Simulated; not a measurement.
# Charge state −1 of H_i (antibonding, by C) in SiC (P6_3mc), part 2 of 2

Wanted: the geometry of H_i (antibonding, by C) at charge −1 in SiC (P6_3mc), and the states that it brings. We take a cell of 108 host atoms with 1 H put in.

Plane-wave PAW DFT, r2SCAN; relaxation and single points of a defect supercell at fixed charge in a uniform background.

So far: The structure; Geometry, r2SCAN.

**2. Geometry, r2SCAN (continued)**

Level of this step: plane-wave PAW DFT, r2SCAN; relaxation of all atoms of a defect supercell at fixed charge in a uniform background; PAW set soft_1.

The steps of the relaxation:

| step | energy less that of the first step (eV) | largest force component (eV/Å) |
| --- | --- | --- |
| 1 | 0.0000 | 4.0974 |
| 2 | -2.9869 | 1.7070 |
| 3 | -3.5939 | 3.8998 |
| 4 | -3.9931 | 0.4622 |
| 5 | -4.1147 | 0.8180 |
| 6 | -4.2674 | 1.7036 |
| 7 | -4.5537 | 2.0215 |
| 8 | -4.7591 | 2.9448 |
| 9 | -4.9919 | 2.0558 |
| 10 | -5.1530 | 0.7009 |
| 11 | -5.1696 | 0.1660 |
| 12 | -5.1756 | 0.0360 |
| 13 | -5.1759 | 0.0149 |

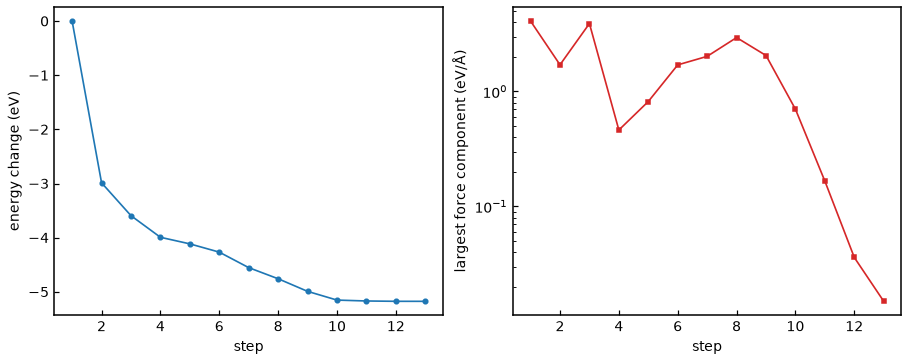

Energy and largest force along the relaxation.

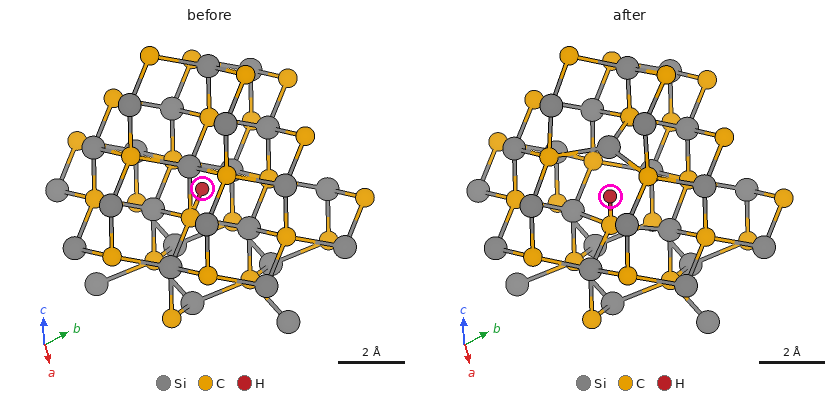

Before and after: the atoms that start within 5 Å of the centre. H109, which moves most, is ringed if it is among them.

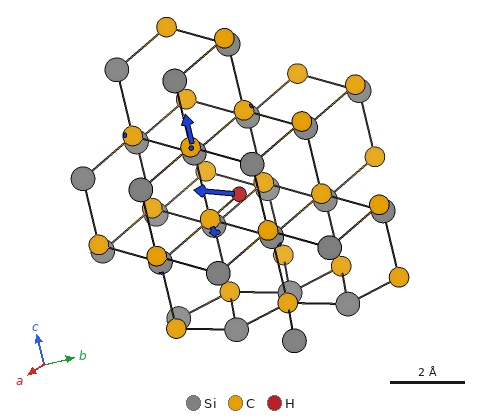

Displacements in the relaxation from the typed sites near the centre, exaggerated, the mean shift taken out; the longest in the cell stands for 1.13 Å.

The atoms that moved most (Å, from the sites as typed, ahead of the random displacement, the mean shift of all atoms taken out):

| atom | dx | dy | dz | length |
| --- | --- | --- | --- | --- |
| H109 | 0.902 | -0.522 | 0.439 | 1.131 |
| Si51 | -0.003 | 0.002 | 0.759 | 0.759 |
| C59 | -0.014 | 0.009 | -0.276 | 0.276 |
| Si101 | -0.014 | 0.039 | -0.070 | 0.081 |
| Si53 | -0.041 | -0.006 | -0.070 | 0.081 |
| C57 | -0.061 | 0.036 | 0.013 | 0.072 |
| Si89 | 0.010 | -0.006 | -0.070 | 0.071 |
| C93 | 0.057 | 0.041 | 0.009 | 0.071 |

The largest force component ends at 0.0149 eV/Å, within the tolerance of 0.02 eV/Å. The energy fell by 5.18 eV, counted from the randomly displaced start.

Neighbours of H109 at the end:

| atom | distance (Å) |
| --- | --- |
| C59 | 1.089 |
| Si51 | 1.862 |
| Si89 | 2.379 |
| Si53 | 2.387 |
| Si101 | 2.388 |
| C57 | 2.559 |
| C45 | 2.566 |
| C93 | 2.567 |

Among the bonds that opened: Si51–C59 1.92 to 2.95 Å.

Among the atoms that came to bonding distance: Si51–Si37 2.53 Å (from 3.13); Si51–Si49 2.52 Å (from 3.13); Si51–Si85 2.53 Å (from 3.13).

**3. Single point on the relaxed structure**

Defect states can disperse in a cell of this size, so the energy is taken again at a 2×2×2 shifted mesh, on the relaxed structure. This run also reports how far each state near the gap is spread.

The sampling is now a 2×2×2 shifted mesh.

The input, qm1.point/input.yaml:

```yaml
crystal:
  checkpoint: "../qm1.relax.run"
  host: checkpoint
total_charge: -1
basis:
  ecutwfc: 500
  xc_grid: 2
hamiltonian:
  xc: r2scan
  pseudopotentials: { kind: paw, paw: { folder: soft_1 } }
kpoints:
  mp_grid: { grid: [2, 2, 2], shift: [0.5, 0.5, 0.5] }
scf:
  occupations: { method: fermi_dirac, width: 0.01 }
  max_iter: 80
output:
  forces: true
  eigenvalues: true
  charged_corrections:
    epsilon: [7.09, 7.09, 7.35]
    static_epsilon: [10.43, 10.43, 10.95]
    defect_position: [0.490717, 0.509283, 0.565909]
  eigenstates: { localisation: true }
  populations: true
  band_densities: [{ bands: [v1, v1] }, { bands: [c1, c1] }]
  write_density: true
  write_potential: true
  volumetric_format: npy
checkpoint:
  read: "../qm1.relax.run"
  write: "../qm1.point.run"
  compress: false
  write_wavefunctions: false
  write_every: 100000
```

Launch:

```
$ dft run input.yaml --threads 8 --pin off --max-ram 15073MiB --backend cpu --events-out ev --progress --plain --runs-dir out
```

Numbers of over 12 decimals in the logs are rounded to 6 here.

What it wrote:

```text
[...]
crystal.checkpoint: the structure is that of <dir>, a `relax` run, at its step 13: its result, under r2scan at a charge of -1 e; 109 atoms read, 0 with a starting moment; crystal.structure_sha256 for this input is
[...]
Crystal: 109 atoms, lattice volume = 1167.076 Å³
Basis set: ecut = 500 eV, 29623 PW (Γ), exchange–correlation on 144×144×240 points (8 copies of the dense FFT grid, shifted against one another)
Bands: 326, of which v1, the nominal top of the filled ones, is band 217 counted from 1 (216 counted from 0)
Symmetry: 1 space group operations
[...]
k-points: 4 of 8 (time reversal used)
[...]
SCF iter   7: F=-48132.553174 eV  HF=-48132.553174 eV  |F-HF|=1.67e-10  |Δ(HF+E_count)|=   3.49e-8  Δρ=5.71e-7  dr2=4.22e-9  dr2_τ=2.92e-10  ethr=2.30e-11  ⟨swp⟩=13.5  Hψ=8982  notcnv=0
SCF 1 converged in 7 iterations: F = -48132.553174 eV  dr2 = 4.22e-9
[...]
SCF converged after 7 iterations
Free energy (F): -48132.553174 eV
[...]
Internal energy: -48132.553174 eV  (E = F + TS)
E sigma→0 (E₀):  -48132.553174 eV
Fermi energy:    11.113012 eV
[...]
--- Forces (eV/Å), atoms counted from 1 ---
  atom   1  Si     0.00454464     0.01100928     0.04606272
  atom   2  Si    -0.03078280     0.01257289     0.03436449
  [... 12 atoms left out ...]
  atom  15  Si     0.09268820     0.03154184     0.07855265
  [... 7 atoms left out ...]
  atom  23  C     -0.02562936     0.01916089    -0.02723871
  [... 27 atoms left out ...]
  atom  51  Si     0.02959664    -0.00509495     0.12414367
  [... 1 atom left out ...]
  atom  53  Si     0.05869673    -0.02298810     0.03184533
  [... 3 atoms left out ...]
  atom  57  C     -0.11123575     0.05835282    -0.07347793
  [... 1 atom left out ...]
  atom  59  C     -0.01448911     0.00040984    -0.04763009
  [... 3 atoms left out ...]
  atom  63  Si     0.02324415    -0.10218921     0.06969628
  [... 7 atoms left out ...]
  atom  71  C     -0.02918335     0.00862270    -0.02331031
  [... 29 atoms left out ...]
  atom 101  Si     0.04887650    -0.02984928     0.04064423
  [... 7 atoms left out ...]
  atom 109  H     -0.01715048     0.01230320    -0.04440264
  max |Σ_I F_I| component: 2.16e-2 eV/Å
[...]
F Makov-Payne    = n/a  (the rows are of the electrons' constant alone; dft place-levels tells what screens the charge)
[...]
--- Band table (eV) ---
[...]
[... further k-points left out ...]
--- Löwdin populations: 109 sites ---
  site symbol       q [e]
     0     Si      2.9678
     1     Si      2.9651
  [... 12 atoms left out ...]
    14     Si      2.9785
  [... 7 atoms left out ...]
    22      C      4.9504
  [... 27 atoms left out ...]
    50     Si      3.3328
  [... 1 atom left out ...]
    52     Si      2.9632
  [... 3 atoms left out ...]
    56      C      4.9519
  [... 1 atom left out ...]
    58      C      4.8913
  [... 3 atoms left out ...]
    62     Si      2.9785
  [... 7 atoms left out ...]
    70      C      4.9503
  [... 29 atoms left out ...]
   100     Si      2.9633
  [... 7 atoms left out ...]
   108      H      0.8475
  spilling = 0.010346 (of n_electrons = 434.000000)
--- Band densities, each state counted as filled ---
  window                                       electrons  max residual (eV)  cut levels
  bands: [v1, v1]                               2.000000             3.1e-9           0
  bands: [c1, c1]                               2.000000             1.7e-4           0
```

Elapsed: 1.8 min, on 8 threads of Arm Neoverse V2, shared host; peak memory 8.5 GiB.

Under r2SCAN at a 2×2×2 shifted mesh the largest force component on this structure is 0.16 eV/Å, so it isn't at rest in these settings.

From eigenstates.tsv, first k-point; energies on the run's zero. The participation number counts the atoms that a state is spread over, of 109; bands count from 0.

| spin | band | energy (eV) | occupation | participation | largest share on | share |
| --- | --- | --- | --- | --- | --- | --- |
| both | 211 | 8.234 | 2.00 | 66.9 | C20 | 0.03 |
| both | 212 | 8.319 | 2.00 | 75.8 | C104 | 0.02 |
| both | 213 | 8.375 | 2.00 | 72.3 | C81 | 0.03 |
| both | 214 | 8.480 | 2.00 | 63.3 | C67 | 0.04 |
| both | 215 | 8.583 | 2.00 | 72.5 | C67 | 0.03 |
| both | 216 | 10.795 | 2.00 | 15.7 | Si51 | 0.21 |
| both | 217 | 11.670 | 0.00 | 77.0 | Si40 | 0.02 |
| both | 218 | 11.749 | 0.00 | 63.3 | Si64 | 0.03 |
| both | 219 | 12.014 | 0.00 | 78.8 | Si75 | 0.03 |
| both | 220 | 12.148 | 0.00 | 86.2 | Si65 | 0.02 |
| both | 221 | 12.383 | 0.00 | 95.3 | Si51 | 0.02 |

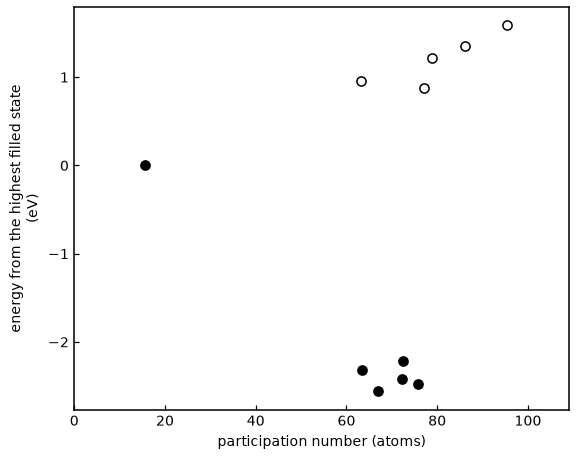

States next to the filling edge at the first k-point: energy against spread. Filled marks are occupied, open marks empty.

Under r2SCAN at the first k-point of a 2×2×2 shifted mesh, the highest filled state is spread over 16 of 109 atoms, and the lowest empty one, 0.88 eV above it, is spread over 77 of 109 atoms.

Löwdin populations of the atoms near the centre, and their excess over far atoms of the same element, which can also hold differences between inequivalent host sites (the log counts sites from 0):

| atom | distance from the centre (Å) | electrons | excess |
| --- | --- | --- | --- |
| H109 | 1.13 | 0.847 | - |
| C59 | 1.23 | 4.891 | -0.066 |
| Si53 | 1.93 | 2.963 | -0.012 |
| Si101 | 1.93 | 2.963 | -0.012 |
| C23 | 2.32 | 4.950 | -0.007 |
| C71 | 2.32 | 4.950 | -0.007 |
| C57 | 2.34 | 4.952 | -0.005 |
| Si51 | 2.53 | 3.333 | 0.357 |

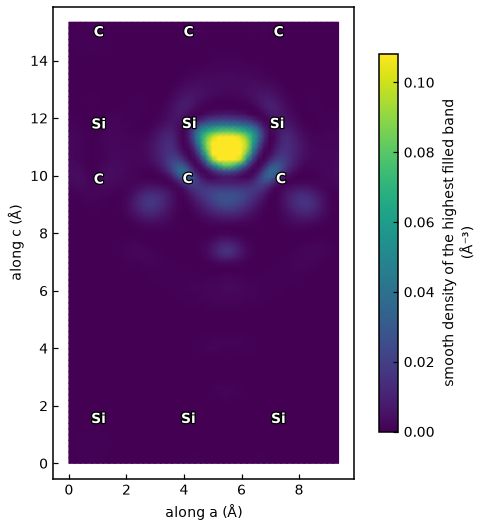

Smooth density of the highest filled band in the ac plane at fractional y = 0.509, through the centre, with atoms of Si and C within 0.45 Å of it.

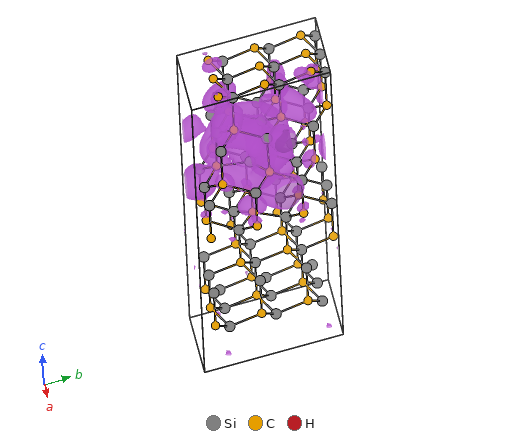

Surface of smooth density of the highest filled band = 0.004 Å⁻³, which holds about 70 % of the integral of its size. H lies hidden behind other atoms in this view.

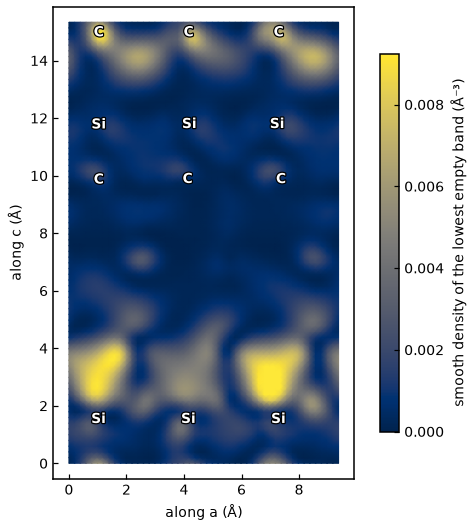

Smooth density of the lowest empty band in the ac plane at fractional y = 0.509, through the centre, with atoms of Si and C within 0.45 Å of it.

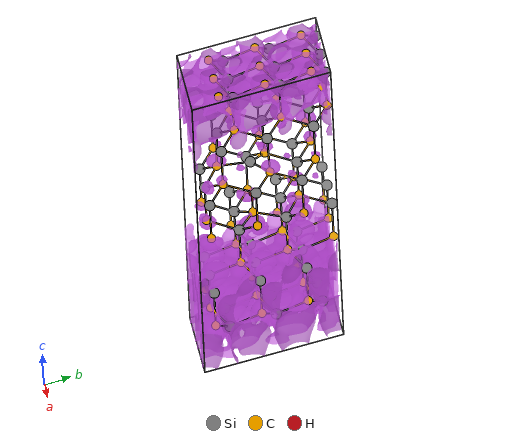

Surface of smooth density of the lowest empty band = 0.002 Å⁻³, which holds about 70 % of the integral of its size. H lies hidden behind other atoms in this view.

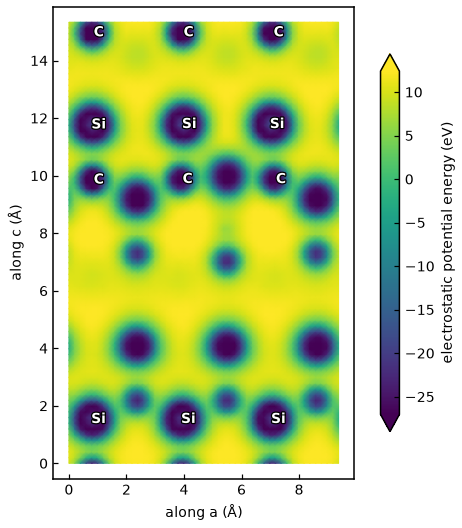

Electrostatic potential energy in the ac plane at fractional y = 0.509, through the centre, with atoms of Si and C within 0.45 Å of it. With pseudopotentials it is smooth inside the atoms' cores, unlike the true potential.

From the caveats of place-levels on the r2SCAN run of this state at a 2×2×2 shifted mesh, each cut to its opening words:

- charge −1: it parts from the run at its places by a charge that spreads by about 1.6 Å along one vector (1.4 Å or more is wide), by its potential at epsilon [7.09, 7.09, [...]
- charge −1: its alignment with the host at atomic sites is doubtful: the mean over the far sites moves by -0.0586 eV from their farther parts to their nearer, more than [...]

**4. Results**

| Item | Value |
| --- | --- |
| charge | −1 |
| total moment | none, the run has no spin polarisation |
| energy gained in the first finished relaxation of this state as set up | 5.18 eV, from the start as set up |
| largest displacement from the places given at the start | 1.13 Å |
| neighbours of H109 | C 1.09, Si 1.86, Si 2.38, Si 2.39, Si 2.39, C 2.56, C 2.57, C 2.57 Å |
| highest filled state at the first k-point | spread over 16 of 109 atoms |
| lowest empty state at the first k-point | 0.88 eV above it, spread over 77 of 109 atoms |

At charge −1 the cell relaxes by 5.18 eV from its start (a figure that depends in part on that start) in its first finished relaxation; after the last one (r2SCAN) atoms stand up to 1.13 Å from the places given at the start; at the first k-point the highest filled state is spread over 16 of 109 atoms and the lowest empty one lies 0.88 eV above it. place-levels (r2SCAN) holds charge −1 at 0 μB (lowest) and 2 μB (0.49 eV over the lowest), and puts (0/−1) at 2.27 eV above the valence top, with a gap of 2.37 eV. The energy fell by 5.176 eV from the randomly displaced start; against the sites as typed, H109 ends farthest off, by 1.13 Å, once the mean shift is taken out. H109 ends 1.13 Å from where it was put, so the defect's name tells the start alone. Against a neutral run at the same places, place-levels reads the difference in charge as wide (1.56 Å where it is widest against the cell, wide from 1.41 Å); the carrier so read can be that of either run. Keep in mind: r2SCAN makes the gap too small and tends to spread out bound carriers; force components of up to 0.16 eV/Å remain in a run at the final settings.

[Logs are printed without paths, hosts, clocks, repeated set-up lines and the standing remarks that a program may print on its own settings, such as how far it seeks lower states.]

[Hosts, paths, dates, database ids (printed as entryN), source tags and the programs' standing remarks are cut or masked in the printed files.]

[A defect's name tells the site on which it was built; relaxed atoms can leave that site.]

[For some hosts the program warned that the k-mesh of the response run may be too coarse for force constants and the static dielectric constant; such warnings are not shown here.]
